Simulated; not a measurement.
# Geometry relaxation of LaGa3Pd2 (part 1 of 2)

LaGa3Pd2 (P6/mmm, 6 atoms in the cell), computed with DFT PBEsol, scalar-relativistic, plane waves, PAW, no spin polarisation.

The structure derives from an entry of the Crystallography Open Database. Figures and captions count atoms from 1; the log counts them from 0 in places.

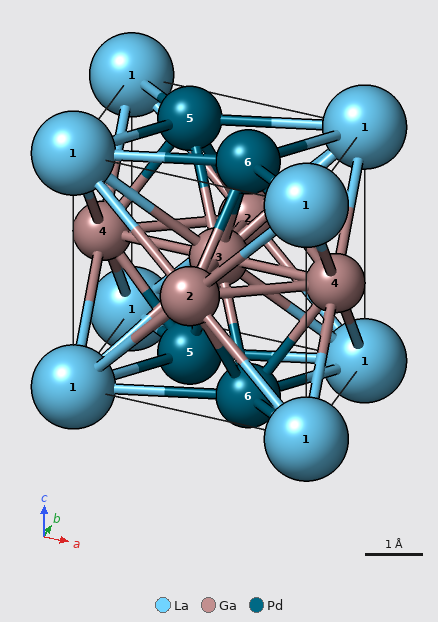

**Figure 1.** The input geometry (ball-and-stick view of the cell of the calculation, seen slightly off an axis; atoms are numbered from 1 in the order of the input). An atom can appear more than once, as a periodic image.

Input file
```yaml
crystal:
  lattice:
    - [5.462188, 0.0, 0.0]
    - [-2.731094, 4.73039356, 0.0]
    - [0.0, 0.0, 4.29020661]
  atoms:
    - { symbol: La, position: [0.0, 0.0, 0.0] }
    - { symbol: Ga, position: [0.5, 0.0, 0.5] }
    - { symbol: Ga, position: [0.5, 0.5, 0.5] }
    - { symbol: Ga, position: [0.0, 0.5, 0.5] }
    - { symbol: Pd, position: [0.3333333333, 0.6666666667, 0.0] }
    - { symbol: Pd, position: [0.6666666667, 0.3333333333, 0.0] }
basis:
  ecutwfc: 420
kpoints:
  mp_grid: { grid: [9, 9, 8] }
hamiltonian:
  xc: pbesol
scf:
  occupations: { method: gaussian, width: 0.05 }
output:
  forces: true
  stress: true
  eigenvalues: true
relax:
  adjacent_minimum: "off"
  f_tol: 0.005
  max_steps: 80
  cell: { stress_tol: 0.05 }
```

Command:
```bash
dft run input.yaml --threads 8 --pin off --max-ram 14336MiB --backend cpu --events-out ev --progress --plain --runs-dir out
```

Output
```
Engine: dft, aarch64-unknown-linux-gnu
Pseudopotentials: kind: paw
Pseudopotential: La, paw, valence charge 11, recommended cutoff 420 eV (normal), La.paw
Pseudopotential: Ga, paw, valence charge 13, recommended cutoff 420 eV (normal), Ga.paw
Pseudopotential: Pd, paw, valence charge 18, recommended cutoff 420 eV (normal), Pd.paw
Functional definition: PBEsol
  exchange = pbesol_x
  correlation = pbesol_c
Crystal: 6 atoms, lattice volume = 110.852 Å³
Basis set: ecut = 420 eV, 2169 PW (Γ), exchange–correlation on 80×80×60 points (8 copies of the dense FFT grid, shifted against one another)
Bands: 52, of which v1, the nominal top of the filled ones, is band 43 counted from 1 (42 counted from 0)
Symmetry: 24 space group operations
Space group: P6/mmm (ITA 191), of the structure as read, at distance tolerance 4.8e-5 Å
k-points: 60 of 648
Non-local potential: La, projectors of the file, l = 0: 3, l = 1: 2, l = 2: 2, l = 3: 3
Non-local potential: Ga, projectors of the file, l = 0: 2, l = 1: 2, l = 2: 3, l = 3: 1
Non-local potential: Pd, projectors of the file, l = 0: 2, l = 1: 2, l = 2: 2, l = 3: 1
PAW form: soft (Blöchl's): semilocal exchange-correlation on the pseudo side does not see the compensation charge
PAW frozen core: La, regenerated for the run's functional, and the local potential with it (the file was generated under x = pbe(κ = 0.804, μ = 0.2195149727645171), c = pbe(β = 0.06672455060314922))
PAW frozen core: Ga, regenerated for the run's functional, and the local potential with it (the file was generated under x = pbe(κ = 0.804, μ = 0.2195149727645171), c = pbe(β = 0.06672455060314922))
PAW frozen core: Pd, regenerated for the run's functional, and the local potential with it (the file was generated under x = pbe(κ = 0.804, μ = 0.2195149727645171), c = pbe(β = 0.06672455060314922))
PAW one-centre angular grid: La, 590 points (default); XC on 64 Gauss nodes
PAW one-centre angular grid: Ga, 590 points (default); XC on 64 Gauss nodes
PAW one-centre angular grid: Pd, 590 points (default); XC on 64 Gauss nodes
Initial density: superposition of atomic densities (neutral atoms: chi_scale 0, normalization atom), corrected by the library's trained network
Initial wavefunctions: pseudopotential atomic-orbital guess
Functional: x = pbesol(κ = 0.804, μ = 0.12345679012345678), c = pbesol(β = 0.046)
SCF iter   1: F=—  HF=-31208.901938 eV  |F-HF|=—  |Δ(HF+E_count)|=         —  Δρ=7.08e-3  dr2=6.93e-2  ethr=1.77e-3  ⟨swp⟩=6.2  Hψ=11149  notcnv=0  defer=1
preconditioner: auto → Kerker (q_TF=auto, 2.615 Å⁻¹)  [metal: Δε(μ)=0.029 eV  Ē_g=11.597 eV  σ=0.050 eV  W_gap=0.30  n_scr=26 (ndim 8)  ℏωp=29.1 eV  f_vac=0.000  D(μ)=2.17/eV (n_scr^D=8)]
SCF iter   2: F=—  HF=-31208.890176 eV  |F-HF|=—  |Δ(HF+E_count)|=   1.18e-2  Δρ=2.26e-3  dr2=6.57e-3  ethr=8.05e-5  ⟨swp⟩=2.1  Hψ=5587  notcnv=0  defer=27
SCF iter   3: F=—  HF=-31208.889347 eV  |F-HF|=—  |Δ(HF+E_count)|=   8.29e-4  Δρ=1.18e-3  dr2=2.23e-3  ethr=7.64e-6  ⟨swp⟩=2.0  Hψ=5145  notcnv=0  defer=27
SCF iter   4: F=—  HF=-31208.888865 eV  |F-HF|=—  |Δ(HF+E_count)|=   4.81e-4  Δρ=2.34e-4  dr2=9.39e-5  ethr=2.60e-6  ⟨swp⟩=2.0  Hψ=4874  notcnv=0  defer=27
SCF iter   5: F=—  HF=-31208.888845 eV  |F-HF|=—  |Δ(HF+E_count)|=   2.03e-5  Δρ=1.52e-4  dr2=2.14e-5  ethr=1.09e-7  ⟨swp⟩=2.0  Hψ=5202  notcnv=0  defer=45
SCF iter   6: F=—  HF=-31208.888836 eV  |F-HF|=—  |Δ(HF+E_count)|=   9.35e-6  Δρ=3.57e-5  dr2=1.01e-6  ethr=2.49e-8  ⟨swp⟩=2.0  Hψ=4938  notcnv=0  defer=45
SCF iter   7: F=-31208.888836 eV  HF=-31208.888836 eV  |F-HF|=7.65e-9  |Δ(HF+E_count)|=   3.13e-7  Δρ=7.25e-6  dr2=5.89e-8  ethr=1.16e-10  ⟨swp⟩=8.2  Hψ=15853  notcnv=0
SCF 1 converged in 7 iterations: F = -31208.888836 eV  dr2 = 5.89e-8
  greatest PAW one-centre occupation: 0.999 electrons in one spin orbital (limit 2), on the Pd atom at site 5 (counted from 0), in its partial waves of l = 0
relax step   1: F+E_penalty+E_count = -31208.88883619 eV  Δ(F+E_penalty+E_count) = +0.000e0 eV  max|allowed force component| = 3.701e-17 eV/Å  Δτ_max = 0.0000 Å  P = -3.312 GPa  Ω = 110.852 Å³  (7 SCF iters, dr2 threshold 1.00e-7 eV, accepted)
Crystal: 6 atoms, lattice volume = 105.738 Å³
Basis set: ecut = 420 eV, 2061 PW (Γ), exchange–correlation on 80×80×60 points (8 copies of the dense FFT grid, shifted against one another)
Initial density: handed on by an earlier stage of this run
Initial wavefunctions: those handed on with the density
iter 1 solved again at ethr=3.41e-4 eV; its pass at ethr=3.10e-3 eV (dr2=2.93e-1 eV) is discarded
SCF iter   1: F=—  HF=-31208.965356 eV  |F-HF|=—  |Δ(HF+E_count)|=         —  Δρ=1.14e-2  dr2=2.96e-1  ethr=3.41e-4  ⟨swp⟩=1.5  Hψ=13625  notcnv=0
preconditioner: auto → Kerker (q_TF=auto, 2.636 Å⁻¹)  [metal: Δε(μ)=0.030 eV  Ē_g=11.668 eV  σ=0.050 eV  W_gap=0.32  n_scr=26 (ndim 8)  ℏωp=29.8 eV  f_vac=0.000  D(μ)=2.23/eV (n_scr^D=8)]
SCF iter   2: F=—  HF=-31208.921713 eV  |F-HF|=—  |Δ(HF+E_count)|=   4.36e-2  Δρ=4.48e-3  dr2=1.69e-2  ethr=3.41e-4  ⟨swp⟩=2.7  Hψ=4552  notcnv=0
SCF iter   3: F=—  HF=-31208.918756 eV  |F-HF|=—  |Δ(HF+E_count)|=   2.96e-3  Δρ=2.04e-3  dr2=8.18e-3  ethr=1.96e-5  ⟨swp⟩=2.0  Hψ=5743  notcnv=0  defer=57
SCF iter   4: F=—  HF=-31208.916855 eV  |F-HF|=—  |Δ(HF+E_count)|=   1.90e-3  Δρ=6.92e-4  dr2=1.18e-3  ethr=9.51e-6  ⟨swp⟩=2.3  Hψ=4756  notcnv=0  defer=57
SCF iter   5: F=—  HF=-31208.916515 eV  |F-HF|=—  |Δ(HF+E_count)|=   3.41e-4  Δρ=2.03e-4  dr2=1.02e-4  ethr=1.37e-6  ⟨swp⟩=2.0  Hψ=4979  notcnv=0  defer=57
SCF iter   6: F=—  HF=-31208.916487 eV  |F-HF|=—  |Δ(HF+E_count)|=   2.75e-5  Δρ=7.68e-5  dr2=9.59e-6  ethr=1.19e-7  ⟨swp⟩=2.0  Hψ=5108  notcnv=0  defer=57
SCF iter   7: F=-31208.916485 eV  HF=-31208.916485 eV  |F-HF|=2.59e-7  |Δ(HF+E_count)|=   1.83e-6  Δρ=1.48e-5  dr2=4.56e-7  ethr=6.98e-10  ⟨swp⟩=6.8  Hψ=16451  notcnv=0
SCF 2 converged in 7 iterations: F = -31208.916485 eV  dr2 = 4.56e-7
relax step   2: F+E_penalty+E_count = -31208.91648492 eV  Δ(F+E_penalty+E_count) = -2.765e-2 eV  max|allowed force component| = 2.776e-17 eV/Å  Δτ_max = 0.0000 Å  P = +1.908 GPa  Ω = 105.738 Å³  energy of the carried Pulay correction = +1.195e-3 eV  (7 SCF iters, dr2 threshold 6.00e-7 eV, accepted)
Crystal: 6 atoms, lattice volume = 107.563 Å³
iter 1 solved again at ethr=4.18e-5 eV; its pass at ethr=3.10e-3 eV (dr2=3.59e-2 eV) is discarded
SCF iter   1: F=—  HF=-31208.932843 eV  |F-HF|=—  |Δ(HF+E_count)|=         —  Δρ=3.98e-3  dr2=3.71e-2  ethr=4.18e-5  ⟨swp⟩=1.0  Hψ=12845  notcnv=0
preconditioner: auto → Kerker (q_TF=auto, 2.628 Å⁻¹)  [metal: Δε(μ)=0.019 eV  Ē_g=11.798 eV  σ=0.050 eV  W_gap=0.21  n_scr=26 (ndim 8)  ℏωp=29.5 eV  f_vac=0.000  D(μ)=2.35/eV (n_scr^D=8)]
SCF iter   2: F=—  HF=-31208.927128 eV  |F-HF|=—  |Δ(HF+E_count)|=   5.71e-3  Δρ=1.55e-3  dr2=2.34e-3  ethr=4.18e-5  ⟨swp⟩=2.2  Hψ=4437  notcnv=0
SCF iter   3: F=—  HF=-31208.926710 eV  |F-HF|=—  |Δ(HF+E_count)|=   4.18e-4  Δρ=7.24e-4  dr2=1.15e-3  ethr=2.72e-6  ⟨swp⟩=2.0  Hψ=5075  notcnv=0
SCF iter   4: F=—  HF=-31208.926403 eV  |F-HF|=—  |Δ(HF+E_count)|=   3.07e-4  Δρ=1.39e-4  dr2=2.78e-5  ethr=1.34e-6  ⟨swp⟩=2.0  Hψ=4106  notcnv=0
SCF iter   5: F=—  HF=-31208.926405 eV  |F-HF|=—  |Δ(HF+E_count)|=   2.01e-6  Δρ=8.30e-5  dr2=6.41e-6  ethr=3.23e-8  ⟨swp⟩=2.0  Hψ=5574  notcnv=0
SCF iter   6: F=—  HF=-31208.926401 eV  |F-HF|=—  |Δ(HF+E_count)|=   3.92e-6  Δρ=2.53e-5  dr2=1.08e-6  ethr=7.45e-9  ⟨swp⟩=2.0  Hψ=4908  notcnv=0
SCF iter   7: F=-31208.926401 eV  HF=-31208.926401 eV  |F-HF|=4.27e-8  |Δ(HF+E_count)|=   1.94e-7  Δρ=6.03e-6  dr2=6.66e-8  ethr=6.98e-10  ⟨swp⟩=6.2  Hψ=13883  notcnv=0
SCF 3 converged in 7 iterations: F = -31208.926401 eV  dr2 = 6.66e-8
relax step   3: F+E_penalty+E_count = -31208.92640120 eV  Δ(F+E_penalty+E_count) = -9.916e-3 eV  max|allowed force component| = 4.626e-17 eV/Å  Δτ_max = 0.0000 Å  P = -0.119 GPa  Ω = 107.563 Å³  energy of the carried Pulay correction = +7.622e-4 eV  (7 SCF iters, dr2 threshold 6.00e-7 eV, accepted)
Crystal: 6 atoms, lattice volume = 107.457 Å³
iter 1 solved again at ethr=1.33e-7 eV; its pass at ethr=3.10e-3 eV (dr2=1.14e-4 eV) is discarded
SCF iter   1: F=—  HF=-31208.926479 eV  |F-HF|=—  |Δ(HF+E_count)|=         —  Δρ=2.33e-4  dr2=1.28e-4  ethr=1.33e-7  ⟨swp⟩=2.4  Hψ=12187  notcnv=0
preconditioner: auto → Kerker (q_TF=auto, 2.629 Å⁻¹)  [metal: Δε(μ)=0.024 eV  Ē_g=11.741 eV  σ=0.050 eV  W_gap=0.26  n_scr=26 (ndim 8)  ℏωp=29.5 eV  f_vac=0.000  D(μ)=2.20/eV (n_scr^D=8)]
SCF iter   2: F=—  HF=-31208.926467 eV  |F-HF|=—  |Δ(HF+E_count)|=   1.17e-5  Δρ=9.16e-5  dr2=8.05e-6  ethr=1.33e-7  ⟨swp⟩=2.0  Hψ=3895  notcnv=0
SCF iter   3: F=—  HF=-31208.926468 eV  |F-HF|=—  |Δ(HF+E_count)|=   4.69e-7  Δρ=4.20e-5  dr2=3.97e-6  ethr=9.35e-9  ⟨swp⟩=2.1  Hψ=4116  notcnv=0
SCF iter   4: F=—  HF=-31208.926466 eV  |F-HF|=—  |Δ(HF+E_count)|=   1.04e-6  Δρ=8.45e-6  dr2=1.08e-7  ethr=4.61e-9  ⟨swp⟩=2.0  Hψ=4082  notcnv=0
SCF iter   5: F=-31208.926466 eV  HF=-31208.926466 eV  |F-HF|=3.57e-8  |Δ(HF+E_count)|=   2.85e-8  Δρ=4.88e-6  dr2=2.28e-8  ethr=4.39e-11  ⟨swp⟩=5.6  Hψ=13127  notcnv=0
SCF 4 converged in 5 iterations: F = -31208.926466 eV  dr2 = 2.28e-8
relax step   4: F+E_penalty+E_count = -31208.92646643 eV  Δ(F+E_penalty+E_count) = -6.523e-5 eV  max|allowed force component| = 2.698e-17 eV/Å  Δτ_max = 0.0000 Å  P = -0.005 GPa  Ω = 107.457 Å³  energy of the carried Pulay correction = +7.871e-4 eV  (5 SCF iters, dr2 threshold 3.78e-8 eV, accepted)
Initial wavefunctions: pseudopotential atomic-orbital guess (no wavefunctions were taken with the density)
iter 1 solved again at ethr=1.12e-8 eV; its pass at ethr=3.10e-3 eV (dr2=9.67e-6 eV) is discarded
SCF iter   1: F=—  HF=-31208.925636 eV  |F-HF|=—  |Δ(HF+E_count)|=         —  Δρ=3.81e-5  dr2=3.84e-7  ethr=1.12e-8  ⟨swp⟩=4.0  Hψ=20839  notcnv=0
preconditioner: auto → Kerker (q_TF=auto, 2.629 Å⁻¹)  [metal: Δε(μ)=0.024 eV  Ē_g=11.744 eV  σ=0.050 eV  W_gap=0.26  n_scr=26 (ndim 8)  ℏωp=29.5 eV  f_vac=0.000  D(μ)=2.21/eV (n_scr^D=8)]
SCF iter   2: F=—  HF=-31208.925637 eV  |F-HF|=—  |Δ(HF+E_count)|=   8.52e-7  Δρ=3.55e-5  dr2=6.17e-7  ethr=4.46e-10  ⟨swp⟩=2.0  Hψ=5636  notcnv=0
SCF iter   3: F=—  HF=-31208.925637 eV  |F-HF|=—  |Δ(HF+E_count)|=   1.27e-8  Δρ=1.37e-5  dr2=9.86e-8  ethr=4.46e-10  ⟨swp⟩=2.0  Hψ=4504  notcnv=0
SCF iter   4: F=—  HF=-31208.925637 eV  |F-HF|=—  |Δ(HF+E_count)|=   5.72e-8  Δρ=2.50e-6  dr2=7.96e-9  ethr=1.15e-10  ⟨swp⟩=2.0  Hψ=4915  notcnv=0
SCF iter   5: F=—  HF=-31208.925637 eV  |F-HF|=—  |Δ(HF+E_count)|=   2.99e-9  Δρ=2.03e-6  dr2=5.67e-9  ethr=9.26e-12  ⟨swp⟩=2.0  Hψ=5602  notcnv=0
SCF iter   6: F=—  HF=-31208.925637 eV  |F-HF|=—  |Δ(HF+E_count)|=  3.75e-10  Δρ=4.40e-7  dr2=3.15e-10  ethr=6.59e-12  ⟨swp⟩=2.6  Hψ=5165  notcnv=0
SCF iter   7: F=-31208.925637 eV  HF=-31208.925637 eV  |F-HF|=3.64e-12  |Δ(HF+E_count)|=  5.82e-11  Δρ=8.01e-8  dr2=1.73e-11  ethr=1.00e-12  ⟨swp⟩=3.2  Hψ=11751  notcnv=0
SCF 5 converged in 7 iterations: F = -31208.925637 eV  dr2 = 1.73e-11
relax step   5: F+E_penalty+E_count = -31208.92563716 eV  Δ(F+E_penalty+E_count) = +8.293e-4 eV  max|allowed force component| = 2.776e-17 eV/Å  Δτ_max = 0.0000 Å  P = -0.000 GPa  Ω = 107.457 Å³  stress off target by 5.00e-3 GPa  SCF on the basis re-selected at this cell (its energy is not comparable with the rows above)  (7 SCF iters)
```

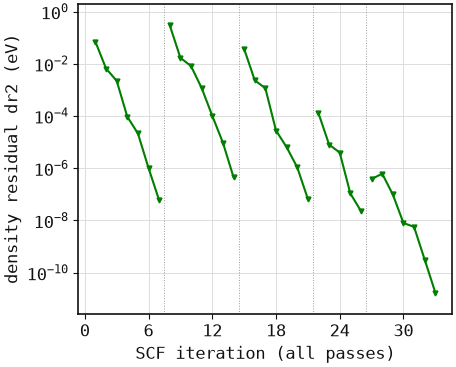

**Figure 2.** Convergence of the self-consistent field: density residual dr2 against the SCF iteration. The dotted lines part the SCF passes of the relaxation: geometry steps, rejected trials and re-solves on a re-selected basis. The 5 passes take 5 to 7 iterations each, 33 in all.

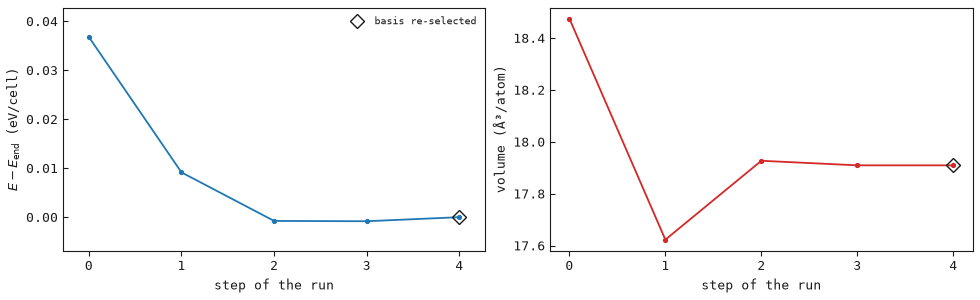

**Figure 3.** Progress of the relaxation, step by step (the first geometry is step 0 here and step 1 in the log).

Cost: the PBEsol cell relaxation behind this (6 atoms in its input) needed 15 s on 8 threads of Arm Neoverse V2, with a peak memory of 0.79 GiB. The host was shared with other jobs. The program was a development build.
